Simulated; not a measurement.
**CH₄ClFMoO₂S: a spread of methods and bases**

How do the results and run time of CH₄ClFMoO₂S respond when the settings are drawn wide?

Program: an electronic-structure code, Gaussian basis. Level of theory: the settings change from run to run. These are calculated values, not measurements.

### Step 1. The geometry

The geometry comes from an earlier relaxation with PBE0-D4 in a triple-zeta def2 set; it is a stationary point, not always the lowest conformer. Mo takes a core potential in def2 sets; no spin-orbit term is included.

SMILES `C[O][Mo]([OH])([F])(=[S])[Cl]`, 11 atoms, charge 0, spin multiplicity 1.

Atoms are counted from 1 here; the program's logs count them from 0.

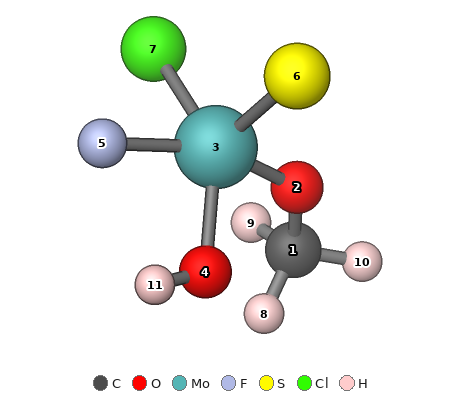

The structure; carbon dark grey, oxygen red, molybdenum teal, fluorine light blue, sulfur yellow, chlorine green, hydrogen pink; atoms are numbered from 1 in the order of the file.

Geometry (Å):

```
atom     x (Å)     y (Å)     z (Å)
  C1   1.04931  -1.52020   0.10866
  O2   0.60124  -0.35487   0.73835
 Mo3  -0.36850   1.09618   0.20385
  O4  -1.66654  -0.19647  -0.28785
  F5  -1.33262   2.12394  -1.02929
  S6  -0.82829   2.04148   2.00063
 Cl7   1.49374   2.04441  -0.72394
  H8   0.21237  -1.98825  -0.41982
  H9   1.83965  -1.26778  -0.60630
 H10   1.44145  -2.20058   0.86625
 H11  -2.37640   0.16534  -0.82995
```

### Step 2. B2PLYP/def2-TZVPD

This run has relativity set to none.

File in.yaml:

```yaml
crystal:
  periodic: [false, false, false]
  atoms:
    - {symbol: C, position_ang: [1.049308, -1.520204, 0.108665]}
    - {symbol: O, position_ang: [0.601237, -0.354866, 0.738350]}
    - {symbol: Mo, position_ang: [-0.368501, 1.096184, 0.203852]}
    - {symbol: O, position_ang: [-1.666545, -0.196474, -0.287848]}
    - {symbol: F, position_ang: [-1.332615, 2.123941, -1.029290]}
    - {symbol: S, position_ang: [-0.828293, 2.041480, 2.000632]}
    - {symbol: Cl, position_ang: [1.493739, 2.044410, -0.723942]}
    - {symbol: H, position_ang: [0.212367, -1.988250, -0.419818]}
    - {symbol: H, position_ang: [1.839647, -1.267784, -0.606303]}
    - {symbol: H, position_ang: [1.441454, -2.200575, 0.866249]}
    - {symbol: H, position_ang: [-2.376399, 0.165339, -0.829948]}
basis:
  gaussian: {orbitals: def2-TZVPD}
hamiltonian: {xc: {name: B2PLYP}, pseudopotentials: {relativity: none}}
output: {forces: true}
```

The run is started by

```sh
$ dft run in.yaml --threads 2 --pin off --events-out ev --progress --plain --max-ram 20480MiB --backend cuda --devices 0, --max-vram 18GiB
```

Log (excerpt; [...] marks lines left out):

```text
Functional definition: B2PLYP
  name "B2PLYP"
  cite "Grimme, J. Chem. Phys. 124, 034108 (2006) doi:10.1063/1.2148954"
  cite "Becke, Phys. Rev. A 38, 3098 (1988) doi:10.1103/PhysRevA.38.3098"
  cite "Lee, Yang & Parr, Phys. Rev. B 37, 785 (1988) doi:10.1103/PhysRevB.37.785"
[...]
2194 factors; integrals over basis functions are off by at most 8.7e-4 eV
[...]
mean field -33105.34923779 eV, -1216.5991448770 hartree, gradient 8.8e-6 eV, S^2 0.000000; 0 other end points of the search recorded, 0 dependent functions left out
14 core orbitals not correlated: weight in the atoms' cores, before any rotation towards them, 1.000 or more for the frozen orbitals, at most 0.000 for the correlated occupied ones
reference -33105.34946375 eV, -1216.5991531811 hartree; 27, 27 occupied and 284, 284 virtual orbitals, 2194 factors
second order -62.02830440 eV of doubles, -0.00000000 eV of singles
[...]
Total energy: -33122.09710594 eV, -1217.2146176795 hartree
Atom 0 at     1.049308    -1.520204     0.108665 Å, force     0.214728    -0.496492    -0.215789 eV/Å
Atom 1 at     0.601237    -0.354866     0.738350 Å, force     0.246839    -0.259562     0.524347 eV/Å
Atom 2 at    -0.368501     1.096184     0.203852 Å, force     0.326662    -0.020574    -0.677442 eV/Å
Atom 3 at    -1.666545    -0.196474    -0.287848 Å, force    -0.363355    -0.606124    -0.020765 eV/Å
Atom 4 at    -1.332615     2.123941    -1.029290 Å, force    -0.380558     0.425178    -0.374261 eV/Å
Atom 5 at    -0.828293     2.041480     2.000632 Å, force    -0.263258     0.547881     1.061327 eV/Å
Atom 6 at     1.493739     2.044410    -0.723942 Å, force     0.429054     0.244468    -0.186309 eV/Å
Atom 7 at     0.212367    -1.988250    -0.419818 Å, force     0.038685     0.042111     0.031907 eV/Å
Atom 8 at     1.839647    -1.267784    -0.606303 Å, force    -0.051378     0.001771     0.043370 eV/Å
Atom 9 at     1.441454    -2.200575     0.866249 Å, force    -0.022853     0.038568    -0.045245 eV/Å
Atom 10 at    -2.376399     0.165339    -0.829948 Å, force    -0.174568     0.082774    -0.141140 eV/Å
Dipole moment:     0.032573    -0.634715     0.086883 e Å
```

Wall time 11 s (1 × H100 (card shared with other runs) with 2 threads of AMD EPYC 7R13, shared host); peak host memory 2 GiB.

Largest force 1.223 eV/Å, dipole 3.08 D.

### Step 3. PBE0-DH/cc-pVTZ-DK

This run has atoms shaken by 0.03 Å.

File in.yaml:

```yaml
crystal:
  periodic: [false, false, false]
  atoms:
    - {symbol: C, position_ang: [1.006986, -1.534148, 0.126711]}
    - {symbol: O, position_ang: [0.585573, -0.372415, 0.713335]}
    - {symbol: Mo, position_ang: [-0.375631, 1.102264, 0.207425]}
    - {symbol: O, position_ang: [-1.713262, -0.218650, -0.296325]}
    - {symbol: F, position_ang: [-1.346870, 2.131009, -1.103676]}
    - {symbol: S, position_ang: [-0.792972, 2.096753, 1.987369]}
    - {symbol: Cl, position_ang: [1.507247, 1.993790, -0.696267]}
    - {symbol: H, position_ang: [0.197017, -1.983955, -0.432638]}
    - {symbol: H, position_ang: [1.798872, -1.274306, -0.633220]}
    - {symbol: H, position_ang: [1.422498, -2.202732, 0.902502]}
    - {symbol: H, position_ang: [-2.428006, 0.190210, -0.854338]}
basis:
  gaussian: {orbitals: cc-pVTZ-DK}
hamiltonian: {xc: {name: PBE0-DH}}
output: {forces: true}
```

The command is unchanged.

Log (excerpt; [...] marks lines left out):

```text
Functional definition: PBE0-DH
  name "PBE0-DH"
  cite "Brémond & Adamo, J. Chem. Phys. 135, 024106 (2011) doi:10.1063/1.3604569"
  cite "Perdew, Burke & Ernzerhof, Phys. Rev. Lett. 77, 3865 (1996) doi:10.1103/PhysRevLett.77.3865"
[...]
2008 factors; integrals over basis functions are off by at most 7.9e-4 eV
[...]
mean field -141479.04278439 eV, -5199.2589243870 hartree, gradient 4.4e-6 eV, S^2 0.000000; 0 other end points of the search recorded, 0 dependent functions left out
28 core orbitals not correlated: weight in the atoms' cores, before any rotation towards them, 1.000 or more for the frozen orbitals, at most 0.000 for the correlated occupied ones
reference -141479.04281866 eV, -5199.2589256463 hartree; 27, 27 occupied and 266, 266 virtual orbitals, 2008 factors
second order -65.72781963 eV of doubles, -0.00000000 eV of singles
[...]
Atom 1 at     0.585573    -0.372415     0.713335 Å, force    -0.810650     1.204735     0.639749 eV/Å
Atom 2 at    -0.375631     1.102264     0.207425 Å, force    -1.042047    -0.706836    -1.511944 eV/Å
Atom 3 at    -1.713262    -0.218650    -0.296325 Å, force    -0.433528     1.443452    -0.533276 eV/Å
Atom 4 at    -1.346870     2.131009    -1.103676 Å, force     0.698211    -0.699438     1.092406 eV/Å
Atom 5 at    -0.792972     2.096753     1.987369 Å, force    -0.053032    -0.063786     0.020520 eV/Å
Atom 6 at     1.507247     1.993790    -0.696267 Å, force     0.015616     0.152893    -0.101874 eV/Å
Atom 7 at     0.197017    -1.983955    -0.432638 Å, force    -0.315387    -0.279668     0.100716 eV/Å
Atom 8 at     1.798872    -1.274306    -0.633220 Å, force    -0.522486    -0.356790     0.803511 eV/Å
Atom 9 at     1.422498    -2.202732     0.902502 Å, force    -0.287131     0.267046    -0.531456 eV/Å
Atom 10 at    -2.428006     0.190210    -0.854338 Å, force     1.248528    -0.604826     0.922014 eV/Å
Dipole moment:     0.097932    -0.580746     0.114193 e Å
```

Run time: 11 s. Hardware: 1 × H100 (card shared with other runs) with 2 threads of AMD EPYC 7R13, shared host; peak host memory 2 GiB.

Largest force 1.968 eV/Å, dipole 2.88 D.

### Step 4. RPA/cc-pVTZ-DK

File in.yaml:

```yaml
crystal:
  periodic: [false, false, false]
  atoms:
    - {symbol: C, position_ang: [1.049308, -1.520204, 0.108665]}
    - {symbol: O, position_ang: [0.601237, -0.354866, 0.738350]}
    - {symbol: Mo, position_ang: [-0.368501, 1.096184, 0.203852]}
    - {symbol: O, position_ang: [-1.666545, -0.196474, -0.287848]}
    - {symbol: F, position_ang: [-1.332615, 2.123941, -1.029290]}
    - {symbol: S, position_ang: [-0.828293, 2.041480, 2.000632]}
    - {symbol: Cl, position_ang: [1.493739, 2.044410, -0.723942]}
    - {symbol: H, position_ang: [0.212367, -1.988250, -0.419818]}
    - {symbol: H, position_ang: [1.839647, -1.267784, -0.606303]}
    - {symbol: H, position_ang: [1.441454, -2.200575, 0.866249]}
    - {symbol: H, position_ang: [-2.376399, 0.165339, -0.829948]}
basis:
  gaussian: {orbitals: cc-pVTZ-DK}
hamiltonian: {xc: {name: HF}}
correlation: {method: rpa}
```

The command is unchanged.

Log (excerpt; [...] marks lines left out):

```text
Functional definition: HF
  name "HF"
  cite "Fock, Z. Phys. 61, 126 (1930) doi:10.1007/BF01340294"
  parent pbe
[...]
2009 factors; integrals over basis functions are off by at most 7.5e-4 eV
[...]
mean field -141375.26424883 eV, -5195.4451335485 hartree, gradient 1.4e-6 eV, S^2 0.000000; 2 other end points of the search recorded, 0 dependent functions left out; unrestricted orbitals would lower it
28 core orbitals not correlated: weight in the atoms' cores, before any rotation towards them, 1.000 or more for the frozen orbitals, at most 0.000 for the correlated occupied ones
reference -141375.26424883 eV, -5195.4451335485 hartree; 27, 27 occupied and 266, 266 virtual orbitals, 2009 factors
Total energy: -141431.01120687 eV, -5197.4937964699 hartree
Relativity: scalar
```

It took 10 s on 1 × H100 (card shared with other runs) with 2 threads of AMD EPYC 7R13, shared host; peak host memory 1.6 GiB.

### Step 5. B3LYP/x2c-TZVPPall

This run has charge +1, multiplicity 2, high accuracy.

in.yaml: that of step 4 with these lines changed.

```diff
@@ -15,4 +15,7 @@
 basis:
-  gaussian: {orbitals: cc-pVTZ-DK}
-hamiltonian: {xc: {name: HF}}
-correlation: {method: rpa}
+  gaussian: {orbitals: x2c-TZVPPall}
+total_charge: 1
+magnetization: {spin_polarized: true, initial_magnetization: 1}
+hamiltonian: {xc: {name: B3LYP}}
+accuracy: high
+output: {forces: true}
```

Same command.

Log (excerpt; [...] marks lines left out):

```text
Functional definition: B3LYP
  name "B3LYP"
  cite "Stephens, Devlin, Chabalowski & Frisch, J. Phys. Chem. 98, 11623 (1994) doi:10.1021/j100096a001"
  cite "Becke, Phys. Rev. A 38, 3098 (1988) doi:10.1103/PhysRevA.38.3098"
  cite "Lee, Yang & Parr, Phys. Rev. B 37, 785 (1988) doi:10.1103/PhysRevB.37.785"
  cite "Vosko, Wilk & Nusair, Can. J. Phys. 58, 1200 (1980) doi:10.1139/p80-159"
[...]
5908 factors; integrals over basis functions are off by at most 7.5e-8 eV
[...]
mean field -141512.40581775 eV, -5200.4849932484 hartree, gradient 2.3e-8 eV, S^2 0.770131; 8 other end points of the search recorded, 0 dependent functions left out
[...]
reference -141512.40586930 eV, -5200.4849951428 hartree; 55, 54 occupied and 288, 289 virtual orbitals, 5908 factors
Total energy: -141512.40586930 eV, -5200.4849951428 hartree
Relativity: scalar
[...]
Atom 1 at     0.601237    -0.354866     0.738350 Å, force    -0.253393     0.528153    -0.268044 eV/Å
Atom 2 at    -0.368501     1.096184     0.203852 Å, force     0.619838    -1.221024    -3.514250 eV/Å
Atom 3 at    -1.666545    -0.196474    -0.287848 Å, force     0.496347     0.290089     0.362833 eV/Å
Atom 4 at    -1.332615     2.123941    -1.029290 Å, force     0.258413    -0.191737     0.540082 eV/Å
Atom 5 at    -0.828293     2.041480     2.000632 Å, force    -0.701590     1.408463     2.756747 eV/Å
Atom 6 at     1.493739     2.044410    -0.723942 Å, force    -0.330254    -0.093306     0.220187 eV/Å
Atom 7 at     0.212367    -1.988250    -0.419818 Å, force    -0.014974     0.014488     0.145039 eV/Å
Atom 8 at     1.839647    -1.267784    -0.606303 Å, force     0.063371     0.067482     0.175992 eV/Å
Atom 9 at     1.441454    -2.200575     0.866249 Å, force     0.038292    -0.002317     0.068739 eV/Å
Atom 10 at    -2.376399     0.165339    -0.829948 Å, force    -0.305563    -0.062271    -0.244426 eV/Å
Dipole moment:     0.086126    -0.613106     0.396192 e Å
```

It took 43 s on 1 × H100 (card shared with other runs) with 2 threads of AMD EPYC 7R13, shared host; peak host memory 1.6 GiB.

Largest force 3.772 eV/Å, ⟨S²⟩ 0.770.

### Step 6. wPBEh/def2-TZVPD

Set apart from the defaults: coordinates scaled by 1.05.

File in.yaml:

```yaml
crystal:
  periodic: [false, false, false]
  atoms:
    - {symbol: C, position_ang: [1.101774, -1.596214, 0.114098]}
    - {symbol: O, position_ang: [0.631299, -0.372610, 0.775268]}
    - {symbol: Mo, position_ang: [-0.386926, 1.150993, 0.214045]}
    - {symbol: O, position_ang: [-1.749872, -0.206298, -0.302240]}
    - {symbol: F, position_ang: [-1.399246, 2.230138, -1.080754]}
    - {symbol: S, position_ang: [-0.869708, 2.143554, 2.100663]}
    - {symbol: Cl, position_ang: [1.568426, 2.146631, -0.760139]}
    - {symbol: H, position_ang: [0.222985, -2.087663, -0.440809]}
    - {symbol: H, position_ang: [1.931629, -1.331174, -0.636618]}
    - {symbol: H, position_ang: [1.513527, -2.310604, 0.909562]}
    - {symbol: H, position_ang: [-2.495219, 0.173606, -0.871446]}
basis:
  gaussian: {orbitals: def2-TZVPD}
hamiltonian: {xc: {name: wPBEh}}
output: {forces: true}
```

Launched as before.

Log (excerpt; [...] marks lines left out):

```text
Functional definition: wPBEh
  name "wPBEh"
  cite "Heyd, Scuseria & Ernzerhof, J. Chem. Phys. 118, 8207 (2003) doi:10.1063/1.1564060"
  cite "Krukau, Vydrov, Izmaylov & Scuseria, J. Chem. Phys. 125, 224106 (2006) doi:10.1063/1.2404663"
  cite "Heyd & Scuseria, J. Chem. Phys. 120, 7274 (2004) doi:10.1063/1.1668634"
  cite "Ernzerhof & Perdew, J. Chem. Phys. 109, 3313 (1998) doi:10.1063/1.476928"
  cite "Perdew, Burke & Ernzerhof, Phys. Rev. Lett. 77, 3865 (1996) doi:10.1103/PhysRevLett.77.3865"
  parent pbe
[...]
1944 factors; their error is unknown
178 factors; integrals over basis functions are off by at most 5.1e-6 eV
[...]
mean field -33120.92799902 eV, -1217.1716537925 hartree, gradient 2.4e-5 eV, S^2 0.000000; 0 other end points of the search recorded, 0 dependent functions left out
[...]
Atom 1 at     0.631299    -0.372610     0.775268 Å, force    -0.635000     0.329367    -1.417120 eV/Å
Atom 2 at    -0.386926     1.150993     0.214045 Å, force    -0.598923    -0.509909     0.377864 eV/Å
Atom 3 at    -1.749872    -0.206298    -0.302240 Å, force    -0.030861     2.052849    -0.516490 eV/Å
Atom 4 at    -1.399246     2.230138    -1.080754 Å, force     1.112571    -1.185098     1.456707 eV/Å
Atom 5 at    -0.869708     2.143554     2.100663 Å, force     0.657672    -1.331959    -2.516300 eV/Å
Atom 6 at     1.568426     2.146631    -0.760139 Å, force    -1.331963    -0.644462     0.662647 eV/Å
Atom 7 at     0.222985    -2.087663    -0.440809 Å, force     1.194558     0.787313     0.830078 eV/Å
Atom 8 at     1.931629    -1.331174    -0.636618 Å, force    -1.201549    -0.270959     1.107656 eV/Å
Atom 9 at     1.513527    -2.310604     0.909562 Å, force    -0.638665     1.155781    -1.038930 eV/Å
Atom 10 at    -2.495219     0.173606    -0.871446 Å, force     1.609065    -0.574393     1.152558 eV/Å
Dipole moment:     0.056483    -0.669715     0.065547 e Å
```

Run time: 8 s. Hardware: 1 × H100 (card shared with other runs) with 2 threads of AMD EPYC 7R13, shared host; peak host memory 0.97 GiB.

Largest force 2.922 eV/Å, dipole 3.24 D.

### Step 7. B97/def2-mTZVPP

Set apart from the defaults: charge +1, multiplicity 2, coordinates scaled by 1.12, a grid of angular degree 47.

File in.yaml:

```yaml
crystal:
  periodic: [false, false, false]
  atoms:
    - {symbol: C, position_ang: [1.175225, -1.702628, 0.121705]}
    - {symbol: O, position_ang: [0.673385, -0.397450, 0.826952]}
    - {symbol: Mo, position_ang: [-0.412721, 1.227726, 0.228315]}
    - {symbol: O, position_ang: [-1.866530, -0.220051, -0.322390]}
    - {symbol: F, position_ang: [-1.492529, 2.378814, -1.152804]}
    - {symbol: S, position_ang: [-0.927689, 2.286458, 2.240708]}
    - {symbol: Cl, position_ang: [1.672988, 2.289740, -0.810815]}
    - {symbol: H, position_ang: [0.237851, -2.226840, -0.470197]}
    - {symbol: H, position_ang: [2.060404, -1.419918, -0.679059]}
    - {symbol: H, position_ang: [1.614429, -2.464644, 0.970199]}
    - {symbol: H, position_ang: [-2.661567, 0.185179, -0.929542]}
basis:
  gaussian: {orbitals: def2-mTZVPP, final_grid: {core_spheres: 20, valence_spheres: 16, degree: 47}}
total_charge: 1
magnetization: {spin_polarized: true, initial_magnetization: 1}
hamiltonian: {xc: {name: B97}}
output: {forces: true}
```

The run is started by

```sh
$ dft run in.yaml --threads 2 --pin off --events-out ev --progress --plain --max-ram 20480MiB --backend cpu
```

Log (excerpt; [...] marks lines left out):

```text
Functional definition: B97
  name "B97"
  cite "Becke, J. Chem. Phys. 107, 8554 (1997) doi:10.1063/1.475007"
[...]
      + integral(e_c_pw_opposite_spin*poly(b97_u_opposite, cos0, cos1, cos2))
1741 factors; their error is unknown
[...]
mean field -33116.45919715 eV, -1217.0074283531 hartree, gradient 5.5e-6 eV, S^2 0.879612; 8 other end points of the search recorded, 0 dependent functions left out
[...]
reference -33116.45923202 eV, -1217.0074296346 hartree; 41, 40 occupied and 157, 158 virtual orbitals, 1741 factors
Total energy: -33116.45923202 eV, -1217.0074296346 hartree
Atom 0 at     1.175225    -1.702628     0.121705 Å, force     0.145940    -0.580247    -0.495828 eV/Å
Atom 1 at     0.673385    -0.397450     0.826952 Å, force    -1.324359     0.906551    -2.427035 eV/Å
Atom 2 at    -0.412721     1.227726     0.228315 Å, force     0.004025    -1.606033    -1.708771 eV/Å
Atom 3 at    -1.866530    -0.220051    -0.322390 Å, force    -0.374290     3.464388    -0.810503 eV/Å
Atom 4 at    -1.492529     2.378814    -1.152804 Å, force     1.968628    -2.219960     2.607275 eV/Å
Atom 5 at    -0.927689     2.286458     2.240708 Å, force     0.549612    -1.159504    -2.124055 eV/Å
Atom 6 at     1.672988     2.289740    -0.810815 Å, force    -2.392638    -1.081044     1.287302 eV/Å
Atom 7 at     0.237851    -2.226840    -0.470197 Å, force     2.212061     1.528387     1.573605 eV/Å
Atom 8 at     2.060404    -1.419918    -0.679059 Å, force    -2.273562    -0.427237     2.097093 eV/Å
Atom 9 at     1.614429    -2.464644     0.970199 Å, force    -1.231173     2.245993    -1.916582 eV/Å
Atom 10 at    -2.661567     0.185179    -0.929542 Å, force     2.715756    -1.071295     1.917497 eV/Å
Dipole moment:    -0.006307    -0.750294     0.397282 e Å
```

Wall time 98 s (2 threads of AMD EPYC 7R13, shared host); peak memory 1.5 GiB.

Largest force 3.950 eV/Å, ⟨S²⟩ 0.880. The spin excess of 0.13 shows a contaminated determinant.

### Step 8. r2SCAN0/def2-mTZVPP

Options: atoms shaken by 0.15 Å.

File in.yaml:

```yaml
crystal:
  periodic: [false, false, false]
  atoms:
    - {symbol: C, position_ang: [0.756633, -1.490258, -0.003987]}
    - {symbol: O, position_ang: [0.362237, -0.260578, 0.671955]}
    - {symbol: Mo, position_ang: [-0.282741, 1.203707, 0.658067]}
    - {symbol: O, position_ang: [-1.529667, -0.284989, -0.243879]}
    - {symbol: F, position_ang: [-1.237171, 2.127431, -0.876157]}
    - {symbol: S, position_ang: [-1.044580, 2.093588, 2.227045]}
    - {symbol: Cl, position_ang: [1.488174, 2.077381, -0.698139]}
    - {symbol: H, position_ang: [0.253203, -1.904060, -0.331280]}
    - {symbol: H, position_ang: [1.633554, -1.238882, -0.454379]}
    - {symbol: H, position_ang: [1.411491, -1.918518, 0.801154]}
    - {symbol: H, position_ang: [-2.114748, 0.066797, -0.728521]}
basis:
  gaussian: {orbitals: def2-mTZVPP}
hamiltonian: {xc: {name: r2SCAN0}}
output: {forces: true}
```

Same command.

Log (excerpt; [...] marks lines left out):

```text
Functional definition: r2SCAN0
  name "r2SCAN0"
  cite "Bursch, Neugebauer, Ehlert & Grimme, J. Chem. Phys. 156, 134105 (2022) doi:10.1063/5.0086040"
  cite "Furness, Kaplan, Ning, Perdew & Sun, J. Phys. Chem. Lett. 11, 8208 (2020) doi:10.1021/acs.jpclett.0c02405"
  cite "Furness, Kaplan, Ning, Perdew & Sun, J. Phys. Chem. Lett. 11, 9248 (2020) doi:10.1021/acs.jpclett.0c03077"
  parent r2scan
[...]
1865 factors; integrals over basis functions are off by at most 1.0e-3 eV
[...]
mean field -33118.42507585 eV, -1217.0796730629 hartree, gradient 4.3e-5 eV, S^2 0.000000; 0 other end points of the search recorded, 0 dependent functions left out
[...]
reference -33118.42509073 eV, -1217.0796736095 hartree; 41, 41 occupied and 157, 157 virtual orbitals, 1865 factors
Total energy: -33118.42509073 eV, -1217.0796736095 hartree
[...]
Atom 1 at     0.362237    -0.260578     0.671955 Å, force     6.219695   -10.343710     2.437422 eV/Å
Atom 2 at    -0.282741     1.203707     0.658067 Å, force    -4.502455     5.927700   -13.818541 eV/Å
Atom 3 at    -1.529667    -0.284989    -0.243879 Å, force     6.585000    -2.601136     6.471233 eV/Å
Atom 4 at    -1.237171     2.127431    -0.876157 Å, force     0.565022    -0.604667     2.250989 eV/Å
Atom 5 at    -1.044580     2.093588     2.227045 Å, force    -2.110804     2.361543     6.136363 eV/Å
Atom 6 at     1.488174     2.077381    -0.698139 Å, force    -0.132979    -0.120547     1.304499 eV/Å
Atom 7 at     0.253203    -1.904060    -0.331280 Å, force   -27.653835   -21.701684   -17.423656 eV/Å
Atom 8 at     1.633554    -1.238882    -0.454379 Å, force     1.513366     1.321965    -3.044446 eV/Å
Atom 9 at     1.411491    -1.918518     0.801154 Å, force    -1.845489    -0.886589    -0.091972 eV/Å
Atom 10 at    -2.114748     0.066797    -0.728521 Å, force    -7.080352     4.591270    -5.741516 eV/Å
Dipole moment:     0.386346    -0.821967     0.476623 e Å
```

Run time: 13 s. Hardware: 2 threads of AMD EPYC 7R13, shared host; peak memory 0.74 GiB.

Largest force 41.935 eV/Å, dipole 4.93 D.

(Part 1 of 2 ends here.)
